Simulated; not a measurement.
# How KBr expands on heating

KBr, cubic, space group Fm3̄m (No. 225), with a = 6.706 Å. Computed with PBE phonons from the program in the quasi-harmonic approximation.

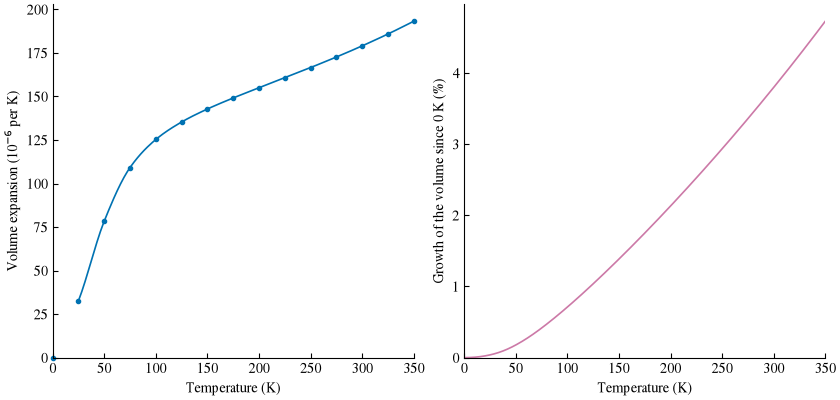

At 300 K the volume grows by 179.1 × 10⁻⁶ per kelvin, which is 59.7 × 10⁻⁶ for a length. From 0 to 350 K the volume grows by 4.73 % in all. The quasi-harmonic approximation behind this lets the phonons depend on the volume and on nothing else, which fails near melting.

Measured cost: 2.6 min on 2 threads of Arm Neoverse V2, shared host (DFPT phonons, PBE, KBr, 2 atoms, k-mesh 8×8×8, cutoff 420 eV, q-mesh 4×4×4).
